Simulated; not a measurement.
# Infrared lines of CrAgO₂

CrAgO₂ (space group R3̄m, No. 166); a = 3.001 Å and c = 18.351 Å. Zone-centre modes computed with PBEsol+U by linear response, at the computed lattice constants. Each line is drawn with a width of 6 cm⁻¹, chosen for the plot; the lines are those of transverse modes, and the longitudinal ones of polar modes lie higher.

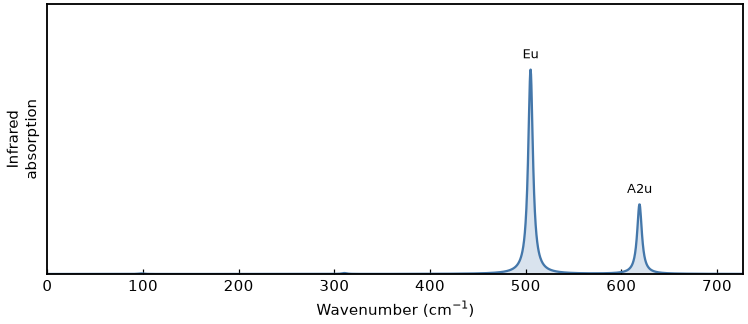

Of the 12 modes at the zone centre three are acoustic. The other 9 lie at six frequencies. The strongest infrared line is the Eu one at 505.1 cm⁻¹.

| frequency (cm⁻¹) | modes | symmetry | infrared (strongest = 100) |
| --- | --- | --- | --- |
| 97.7 | 2 | Eu | 0.3 |
| 310.5 | 1 | A2u | 0.5 |
| 453.4 | 2 | Eg | 0 |
| 505.1 | 2 | Eu | 100 |
| 619.0 | 1 | A2u | 34 |
| 631.8 | 1 | A1g | 0 |

The run is spin-polarised and ferromagnetic; other magnetic orders weren't compared here.

The run (DFPT phonons, PBEsol+U, spin-polarised, CrAgO2, 4 atoms, k-mesh 12×12×12, cutoff 420 eV) took 8.1 min on 2 threads of AMD EPYC 9R45 (Zen 5), shared host.
